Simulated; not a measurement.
# Charge states of V_Li in LiCl

A Li vacancy (V_Li) in LiCl (Fm3̄m), in a supercell of 54 atoms. The energies are PBE results of an electronic-structure code. Formation energies are given under Cl-rich conditions. The solid line is the lowest formation energy, dotted lines continue each charge state, and the slope is the charge.

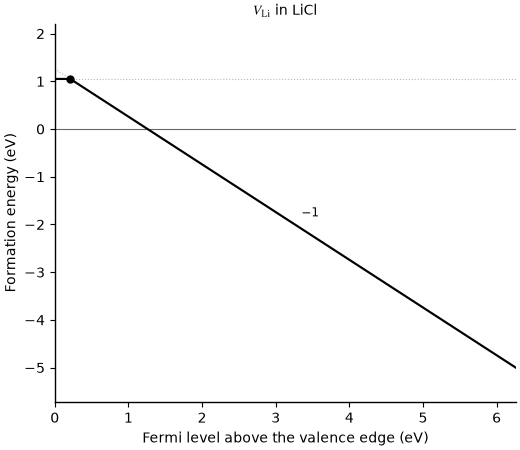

## Questions

1. Which charge state is the lowest with the Fermi level 3.8 eV above the valence edge, and what does the defect cost there?
2. Where is the level ε(0/−1)?
3. Does it act as a donor or an acceptor when the Fermi level is in the middle of the gap?

## Answers

1. −1, at −2.54 eV.
2. 0.21 eV above the valence edge, which is 6.05 eV below the conduction edge.
3. As an acceptor: it is negatively charged.

Where a line runs below zero the crystal would take up the defect until the Fermi level has moved. Charge states from 0 to −1 were run. Charged states carry corrections for the periodic images and the potential's zero, of up to 0.28 eV. The gap of 6.26 eV is that of PBE, which is as a rule too small; with a hybrid functional levels can move by an eV or more too. Each limit is set by that element alone; where another compound of these elements is stable, the true range is narrower.

Values given without a source come from calculations.

Wall times in the study that this comes from, which may hold more runs than are used here, all on 4 threads of Arm Neoverse V2, shared host:

| run | level | formula | atoms | charge | k-mesh | cutoff | wall time |
| --- | --- | --- | --- | --- | --- | --- | --- |
| relaxation of atoms | PBE | Li26Cl27 | 53 | -1 | 1×1×1 | 420 eV | 14 s |
| relaxation of atoms | PBE, spin-polarised | Li26Cl27 | 53 | 0 | 1×1×1 | 420 eV | 41 s |
| SCF and bands | PBE | LiCl | 2 | 0 | 3×3×3 | 420 eV | 0.43 s |
| SCF, from a saved state | PBE | Li26Cl27 | 53 | -1 | 2×2×2 | 420 eV | 54 s |
| SCF, from a saved state | PBE, spin-polarised | Li26Cl27 | 53 | 0 | 2×2×2 | 420 eV | 1.8 min |
| SCF and fields at the nuclei, from a saved state | PBE, spin-polarised | Li26Cl27 | 53 | 0 | 2×2×2 | 420 eV | 1.9 min |
| SCF and bands | PBE | LiCl | 2 | 0 | 6×6×6 | 420 eV | 0.64 s |
| place-levels (post-processing) | PBE | Li26Cl27 | 53 | 0 | – | – | 0.17 s |

Each time is that of one step. Some steps read the files of earlier runs, which need not all be listed here.
